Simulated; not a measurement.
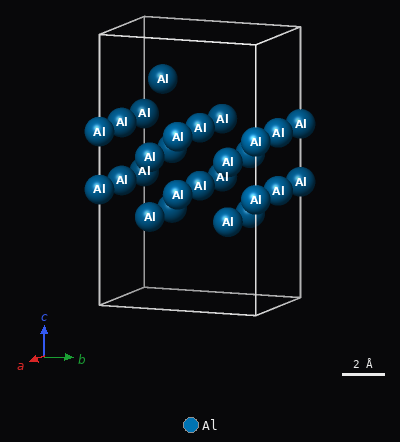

*The starting structure (spheres-only view of the cell of the calculation, with the vacuum cut short, seen slightly off an axis). An atom can appear more than once, as a periodic image.*

## Geometry relaxation of Al (part 1 of 2)

System: Al (slab, 17 atoms in the cell).
Method: DFT PBE, scalar-relativistic, plane waves, PAW, PAW set soft_1, no spin polarisation.

The structure derives from an entry of the Crystallography Open Database. The input holds or restrains some coordinates. Forces given for the steps count only the free coordinates.

Input file
```yaml
crystal:
  lattice:
    - [5.7135165838, 0.0, 0.0]
    - [0.0, 8.0801326416, 0.0]
    - [0.0, 0.0, 19.7432786844]
  atoms:
    - { symbol: Al, position: [0.25, 0.25, 0.2026005946] }
    - { symbol: Al, position: [0.25, 0.75, 0.2026005946] }
    - { symbol: Al, position: [0.75, 0.25, 0.2026005946] }
    - { symbol: Al, position: [0.75, 0.75, 0.2026005946] }
    - { symbol: Al, position: [0.0, 0.0, 0.2749482107] }
    - { symbol: Al, position: [0.0, 0.5, 0.2749482107] }
    - { symbol: Al, position: [0.5, 0.0, 0.2749482107] }
    - { symbol: Al, position: [0.5, 0.5, 0.2749482107] }
    - { symbol: Al, position: [0.25, 0.25, 0.349546641] }
    - { symbol: Al, position: [0.25, 0.75, 0.349546641] }
    - { symbol: Al, position: [0.75, 0.25, 0.349546641] }
    - { symbol: Al, position: [0.75, 0.75, 0.349546641] }
    - { symbol: Al, position: [0.0, 0.0, 0.4175232906] }
    - { symbol: Al, position: [0.0, 0.5, 0.4175232906] }
    - { symbol: Al, position: [0.5, 0.0, 0.4175232906] }
    - { symbol: Al, position: [0.5, 0.5, 0.4175232906] }
    - { symbol: Al, position: [0.1666666667, 0.1666666667, 0.5140281611] }
basis:
  ecutwfc: 420
kpoints:
  mp_grid: { grid: [5, 4, 1] }
hamiltonian:
  xc: pbe
  pseudopotentials: { kind: paw, paw: { folder: soft_1 } }
scf:
  occupations: { method: gaussian, width: 0.1 }
output:
  forces: true
  eigenvalues: true
  write_density: true
  write_potential: true
  elf: true
  volumetric_format: npy
relax:
  adjacent_minimum: "off"
  f_tol: 0.025
  max_steps: 16
  constraints:
    - { sites: [0, 1, 2, 3, 4, 5, 6, 7, 8, 9, 10, 11, 12, 13, 14, 15] }
    - { sites: [16], fix: xy }
efield:
  axis: 3
  dipole_correction: true
  ramp_width: 0.04
```

Machine: 2 threads of Arm Neoverse N1, 98 GiB of memory available, shared host.

Launched with:
```bash
dft run input.yaml --threads 2 --pin off --max-ram 6144MiB --backend cpu --events-out ev --progress --plain --runs-dir out
```

The program's output
```
Engine: dft, aarch64-unknown-linux-gnu
Pseudopotentials: kind: paw
Pseudopotential: Al, paw, valence charge 3, recommended cutoff 420 eV (normal), [file]
Functional definition: PBE
  parameter kappa = 0.804
  parameter beta = 0.06672455060314922
  exchange = pbe_x(kappa = kappa, mu = beta*pi^2/3)
  correlation = pbe_c(beta = beta)
Crystal: 17 atoms, lattice volume = 911.468 Å³
Basis set: ecut = 420 eV, 17897 PW (Γ), exchange–correlation on 80×120×270 points (8 copies of the dense FFT grid, shifted against one another)
Bands: 43, of which v1, the nominal top of the filled ones, is band 26 counted from 1 (25 counted from 0)
Symmetry: 1 space group operations
Space group: P1 (ITA 1), of the structure as read, at distance tolerance 9.7e-5 Å
k-points: 11 of 20 (time reversal used)
Non-local potential: Al, projectors of the file, l = 0: 2, l = 1: 2, l = 2: 1
PAW form: soft (Blöchl's): semilocal exchange-correlation on the pseudo side does not see the compensation charge
PAW one-centre angular grid: Al, 110 points (default); XC on 64 Gauss nodes
Initial density: superposition of atomic densities (neutral atoms: chi_scale 0, normalization atom)
Initial wavefunctions: pseudopotential atomic-orbital guess
Functional: x = pbe(κ = 0.804, μ = 0.2195149727645171), c = pbe(β = 0.06672455060314922)
SCF iter   1: F=—  HF=-9134.586572 eV  |F-HF|=—  |Δ(HF+E_count)|=         —  Δρ=1.72e-2  dr2=2.18e1  ethr=3.10e-3  p=-0.000 e·Å  D=-1.81e-8 V/Å  ΔV_dip=0.00 eV  dr2_dipole=2.24e-1  V_vac-E_F(+/−)=6.15/6.15 eV  ⟨swp⟩=10.2  Hψ=3042  notcnv=0
efield: sawtooth ramp at fractional position 0.8383 (placed from the atoms, in the widest stretch of the axis that holds none; the zero of the levels goes with the place), width 0.0400; the density the first Hamiltonian is built on has a dipole p = -0.000 e·Å; the dipole correction subtracts the counter field D = -1.81e-8 V/Å, which shifts the + side's vacuum level by +0.00 eV against the − side's; the planar-averaged density in the ramp window peaks in size at 3.6e-8 e/Å³
preconditioner: auto → LDOS  [metal: Δε(μ)=0.026 eV  Ē_g=6.115 eV  σ=0.100 eV  W_gap=0.14  n_scr=84 (ndim 8)  ℏωp=8.8 eV  f_vac=0.482  D(μ)=11.33/eV (n_scr^D=60)  β→1.0]
SCF iter   2: F=—  HF=-9131.365799 eV  |F-HF|=—  |Δ(HF+E_count)|=    3.22e0  Δρ=7.76e-3  dr2=1.46e0  ethr=3.10e-3  p=-0.102 e·Å  D=-2.02e-2 V/Å  ΔV_dip=0.40 eV  dr2_dipole=2.80e-1  V_vac-E_F(+/−)=4.69/4.29 eV  ⟨swp⟩=3.4  Hψ=1176  notcnv=0  defer=98
SCF iter   3: F=—  HF=-9131.288022 eV  |F-HF|=—  |Δ(HF+E_count)|=   7.78e-2  Δρ=2.10e-3  dr2=2.60e-1  ethr=2.85e-3  p=0.001 e·Å  D=1.99e-4 V/Å  ΔV_dip=-0.00 eV  dr2_dipole=7.62e-3  V_vac-E_F(+/−)=4.31/4.31 eV  ⟨swp⟩=2.9  Hψ=736  notcnv=0  defer=98
SCF iter   4: F=—  HF=-9131.260822 eV  |F-HF|=—  |Δ(HF+E_count)|=   2.72e-2  Δρ=5.98e-4  dr2=9.72e-3  ethr=5.10e-4  p=-0.014 e·Å  D=-2.82e-3 V/Å  ΔV_dip=0.06 eV  dr2_dipole=1.52e-3  V_vac-E_F(+/−)=4.15/4.10 eV  ⟨swp⟩=2.0  Hψ=615  notcnv=0  defer=98
SCF iter   5: F=—  HF=-9131.259906 eV  |F-HF|=—  |Δ(HF+E_count)|=   9.15e-4  Δρ=2.04e-4  dr2=8.04e-4  ethr=1.91e-5  p=-0.008 e·Å  D=-1.50e-3 V/Å  ΔV_dip=0.03 eV  dr2_dipole=1.01e-9  V_vac-E_F(+/−)=4.14/4.11 eV  ⟨swp⟩=2.3  Hψ=792  notcnv=0  defer=97
SCF iter   6: F=—  HF=-9131.259915 eV  |F-HF|=—  |Δ(HF+E_count)|=   8.84e-6  Δρ=5.96e-5  dr2=7.23e-5  ethr=1.58e-6  p=-0.009 e·Å  D=-1.76e-3 V/Å  ΔV_dip=0.03 eV  dr2_dipole=5.33e-6  V_vac-E_F(+/−)=4.14/4.11 eV  ⟨swp⟩=2.2  Hψ=628  notcnv=0  defer=97
SCF iter   7: F=-9131.259931 eV  HF=-9131.259932 eV  |F-HF|=7.06e-7  |Δ(HF+E_count)|=   1.67e-5  Δρ=1.90e-5  dr2=7.04e-6  ethr=3.06e-8  p=-0.010 e·Å  D=-1.98e-3 V/Å  ΔV_dip=0.04 eV  dr2_dipole=9.91e-9  V_vac-E_F(+/−)=4.15/4.11 eV  ⟨swp⟩=34.6  Hψ=6583  notcnv=0
SCF 1 converged in 7 iterations: F = -9131.259931 eV  dr2 = 7.04e-6
  greatest PAW one-centre occupation: 0.562 electrons in one spin orbital (limit 2), on the Al atom at site 16 (counted from 0), in its partial waves of l = 0
relax step   1: F+E_penalty+E_count = -9131.25993124 eV  Δ(F+E_penalty+E_count) = +0.000e0 eV  max|allowed force component| = 7.189e-2 eV/Å  Δτ_max = 0.0000 Å  (7 SCF iters, dr2 threshold 1.56e-5 eV, accepted)
Initial density: handed on by an earlier stage of this run
Initial wavefunctions: those handed on with the density
iter 1 solved again at ethr=2.03e-6 eV; its pass at ethr=3.10e-3 eV (dr2=1.03e-3 eV) is discarded
SCF iter   1: F=—  HF=-9131.260906 eV  |F-HF|=—  |Δ(HF+E_count)|=         —  Δρ=1.19e-4  dr2=1.09e-3  ethr=2.03e-6  p=-0.010 e·Å  D=-1.98e-3 V/Å  ΔV_dip=0.04 eV  dr2_dipole=3.70e-4  V_vac-E_F(+/−)=4.15/4.11 eV  ⟨swp⟩=1.3  Hψ=1213  notcnv=0  defer=48
efield: sawtooth ramp at fractional position 0.8383 (handed on by an earlier solve), width 0.0400; the density the first Hamiltonian is built on has a dipole p = -0.010 e·Å; the dipole correction subtracts the counter field D = -1.98e-3 V/Å, which shifts the + side's vacuum level by +0.04 eV against the − side's; the planar-averaged density in the ramp window peaks in size at 1.9e-6 e/Å³
preconditioner: auto → LDOS  [metal: Δε(μ)=0.031 eV  Ē_g=5.836 eV  σ=0.100 eV  W_gap=0.17  n_scr=84 (ndim 8)  ℏωp=8.8 eV  f_vac=0.507  D(μ)=10.01/eV (n_scr^D=44)  β→1.0]
SCF iter   2: F=—  HF=-9131.260799 eV  |F-HF|=—  |Δ(HF+E_count)|=   1.07e-4  Δρ=4.03e-5  dr2=4.73e-5  ethr=2.03e-6  p=-0.012 e·Å  D=-2.38e-3 V/Å  ΔV_dip=0.05 eV  dr2_dipole=5.32e-6  V_vac-E_F(+/−)=4.15/4.11 eV  ⟨swp⟩=2.3  Hψ=541  notcnv=0  defer=48
SCF iter   3: F=—  HF=-9131.260704 eV  |F-HF|=—  |Δ(HF+E_count)|=   9.47e-5  Δρ=1.89e-5  dr2=1.17e-5  ethr=9.28e-8  p=-0.012 e·Å  D=-2.44e-3 V/Å  ΔV_dip=0.05 eV  dr2_dipole=3.92e-7  V_vac-E_F(+/−)=4.16/4.11 eV  ⟨swp⟩=2.0  Hψ=637  notcnv=0  defer=48
SCF iter   4: F=—  HF=-9131.260704 eV  |F-HF|=—  |Δ(HF+E_count)|=   2.80e-7  Δρ=4.16e-6  dr2=5.53e-7  ethr=2.30e-8  p=-0.012 e·Å  D=-2.43e-3 V/Å  ΔV_dip=0.05 eV  dr2_dipole=1.82e-8  V_vac-E_F(+/−)=4.16/4.11 eV  ⟨swp⟩=2.2  Hψ=636  notcnv=0  defer=48
SCF iter   5: F=-9131.260704 eV  HF=-9131.260704 eV  |F-HF|=5.80e-10  |Δ(HF+E_count)|=   1.36e-7  Δρ=1.09e-6  dr2=2.48e-8  ethr=1.96e-10  p=-0.012 e·Å  D=-2.42e-3 V/Å  ΔV_dip=0.05 eV  dr2_dipole=9.03e-10  V_vac-E_F(+/−)=4.16/4.11 eV  ⟨swp⟩=20.6  Hψ=4242  notcnv=0
SCF 2 converged in 5 iterations: F = -9131.260704 eV  dr2 = 2.48e-8
relax step   2: F+E_penalty+E_count = -9131.26070392 eV  Δ(F+E_penalty+E_count) = -7.727e-4 eV  max|allowed force component| = 1.851e-2 eV/Å  Δτ_max = 0.0170 Å  (5 SCF iters, accepted)
```

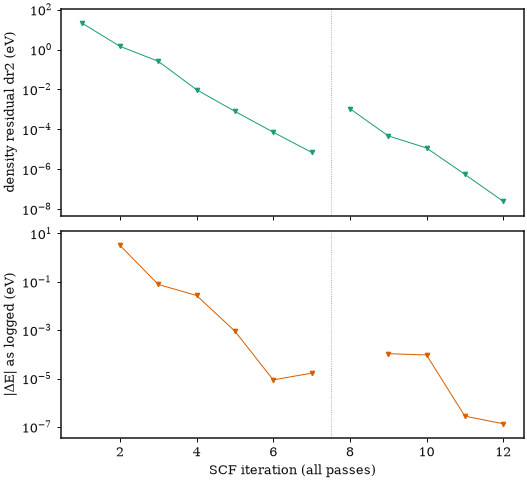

*Convergence of the self-consistent field: density residual dr2 and size of the energy change against the SCF iteration. The dotted lines part the SCF passes of the relaxation: geometry steps, rejected trials and re-solves on a re-selected basis.*

The passes take 7 and 5 iterations.

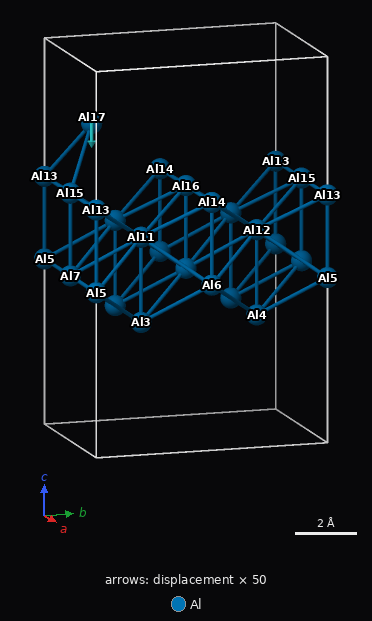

*The starting structure with the displacements as teal arrows, magnified 50 times (ball-and-stick view of the cell of the calculation, with the vacuum cut short, seen slightly off an axis).*

The atom that moves furthest is Al17 (0.017 Å). The lattice vectors keep their values. Among the contacts that change: Al13–Al17 2.520 → 2.507 Å, Al15–Al17 3.012 → 3.001 Å. Over 1 geometry step the energy falls by next to nothing (0.0 meV per atom). The largest force component goes from 0.072 to 0.019 eV/Å. (Atoms are counted from 1 in the order of the input.)

```
WARN: The output density's exchange-correlation potential varies sharply where the density is thin. Do not read a vacuum level from v_tot or v_xc, or from such a field of the output density. On a cell that repeats whose density bears no net charge and no dipole along the vacuum's axis use v_es (v_loc + v_h of the components); under efield.dipole_correction with no amplitude use v_es + v_field, which holds any external_charges[].barrier, or the levels of the report's work_function block, which leave it out; under a non-zero efield.amplitude the vacuum is tilted and has no level; on a cell that repeats and bears such a dipole with no correction it is tilted too, and efield.dipole_correction with no amplitude gives each side of its ramp a level where efield: is served; in a cell that repeats whose density bears a net charge (total_charge, or a fill off its count) it is curved and has none; of a slab under crystal.periodic whose density bears no net charge use v_es, which has a level on each side, short of where the two are joined; of another it falls or rises all the way out and has none; of a slab beside external_charges read slab_vacuum_level instead, which it has where they leave it neutral. The grid or the basis barely resolves most such structure, and the values can differ between equally converged runs; as a rule a tighter scf.convergence.dr2_threshold does not remove it. Where the density itself ripples (under the LDA too) a higher basis.ecutwfc lessens it. The files hold the spikes' plane waves up to the density's cutoff. Files: v_tot_of_output_density and the like, and their columns of v_z.tsv (output.write_potential); v_xc_of_output_density and the like, and their columns of v_comp_z.tsv (output.write_potential_components). Measured: with its Gaussian average of σ = 0.25 Å subtracted twice, the exchange-correlation potential is over 0.1 eV at 410 of the grid points where the equally averaged density (valence and model cores) is under 1e-3 e/Å³, and 0.520 eV at the most among them, at an averaged density of 2.2e-7 e/Å³. The input density's (outcome.potential() and, of a run that writes arrays, v_tot and v_xc) is over 0.1 eV, so measured, at 77 points of its own thin density, 0.249 eV at the most. See output.write_potential in the manual, Limitations
SCF converged after 5 iterations
Free energy (F): -9131.260704 eV
Harris-Foulkes:  -9131.260704 eV  (|F-HF|=5.80e-10)
Internal energy: -9131.210736 eV  (E = F + TS)
E sigma→0 (E₀):  -9131.235720 eV
Entropy (-TS):   -0.049968 eV (-2.939 meV/atom)
Fermi energy:    -0.348956 eV
Dipole field:    D = -0.002404 V/Å  (p = -0.012108 e·Å, saw-weighted, corrected)
Work function:   Φ+ = 4.1552 eV   Φ− = 4.1078 eV
Levels:          The Fermi level and band energies are counted from a zero that moves with the ramp; work functions are not
```

Cost: the PBE relaxation behind this (17 atoms in its input) took 85 s of wall time on 2 threads of Arm Neoverse N1. The machine was shared, and the program was a development build.
